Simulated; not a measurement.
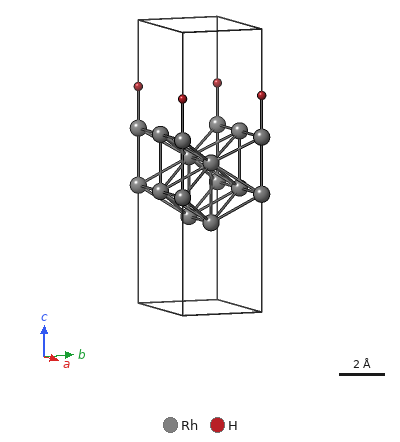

Figure 1. The structure (ball-and-stick view of the cell of the calculation, with the vacuum cut short, seen slightly off an axis). Near neighbours in the crystal (not all of them lie inside the picture): Rh has 7 Rh at 2.59 to 2.71 Å; Rh has 11 Rh at 2.59 to 2.71 Å; Rh has 1 H at 1.89 Å and 7 Rh at 2.59 to 2.71 Å; H has 1 Rh at 1.89 Å.

## Rh8H: single-point calculation (part 1 of 3)

The run: single-point calculation of Rh8H (slab, 9 atoms in the cell). Method and program: DFT PBE, scalar-relativistic, plane waves, PAW, PAW set soft_1, spin-polarised.

The structure derives from an entry of the Crystallography Open Database. Figures and captions count atoms from 1; the log counts them from 0 in places.

Input:
```yaml
crystal:
  lattice:
    - [5.4165863261, 0.0, 0.0]
    - [0.0, 3.8301049221, 0.0]
    - [0.0, 0.0, 20.9401870278]
  atoms:
    - { symbol: Rh, position: [0.25, 0.5, 0.1910202614] }
    - { symbol: Rh, position: [0.75, 0.5, 0.1910202614] }
    - { symbol: Rh, position: [0.0, 0.0, 0.2556876199] }
    - { symbol: Rh, position: [0.5, 0.0, 0.2556876199] }
    - { symbol: Rh, position: [0.25, 0.5, 0.3203629171] }
    - { symbol: Rh, position: [0.75, 0.5, 0.3203629171] }
    - { symbol: Rh, position: [0.0, 0.0, 0.3791841504] }
    - { symbol: Rh, position: [0.5, 0.0, 0.3791841504] }
    - { symbol: H, position: [0.0, 0.0, 0.4694412239], spin: 1.0 }
basis:
  ecutwfc: 420
kpoints:
  mp_grid: { grid: [5, 7, 1] }
hamiltonian:
  xc: pbe
  pseudopotentials: { kind: paw, paw: { folder: soft_1 } }
scf:
  occupations: { method: gaussian, width: 0.1 }
output:
  forces: true
  eigenvalues: true
  populations: true
magnetization:
  spin_polarized: true
efield:
  axis: 3
  dipole_correction: true
  ramp_width: 0.04
```

Hardware: 2 threads of Arm Neoverse N1, 98 GiB of memory available, shared host.

Launched with:
```bash
dft run input.yaml --threads 2 --pin off --max-ram 6144MiB --backend cpu --events-out ev --progress --plain --runs-dir out
```

What the program printed:
```
Engine: dft, aarch64-unknown-linux-gnu
Pseudopotentials: kind: paw
Pseudopotential: Rh, paw, valence charge 17, recommended cutoff 420 eV (normal), [file]
Pseudopotential: H, paw, valence charge 1, recommended cutoff 420 eV (normal), [file]
Functional definition: PBE
  parameter kappa = 0.804
  parameter beta = 0.06672455060314922
  exchange = pbe_x(kappa = kappa, mu = beta*pi^2/3)
  correlation = pbe_c(beta = beta)
Crystal: 9 atoms, lattice volume = 434.427 Å³
Basis set: ecut = 420 eV, 8487 PW (Γ), exchange–correlation on 80×54×288 points (8 copies of the dense FFT grid, shifted against one another)
Bands: 83, of which v1, the nominal top of the filled ones, is band 69 counted from 1 (68 counted from 0)
Symmetry: 4 space group operations
k-points: 12 of 35
Non-local potential: Rh, projectors of the file, l = 0: 3, l = 1: 2, l = 2: 2, l = 3: 1
Non-local potential: H, projectors of the file, l = 0: 2, l = 1: 1
PAW form: soft (Blöchl's): semilocal exchange-correlation on the pseudo side does not see the compensation charge
PAW one-centre angular grid: Rh, 590 points (default); XC on 64 Gauss nodes
PAW one-centre angular grid: H, 110 points (default); XC on 64 Gauss nodes
Initial density: superposition of atomic densities (neutral atoms: chi_scale 0, normalization atom)
Starting moments: Σ|m| = 1 μB on 1 of 9 sites
Initial wavefunctions: pseudopotential atomic-orbital guess
Functional: x = pbe(κ = 0.804, μ = 0.2195149727645171), c = pbe(β = 0.06672455060314922)
```

Run time: the PBE single point behind this (9 atoms in its input) took 5.8 min on 2 threads of Arm Neoverse N1. The machine was shared, and the program was a development build.
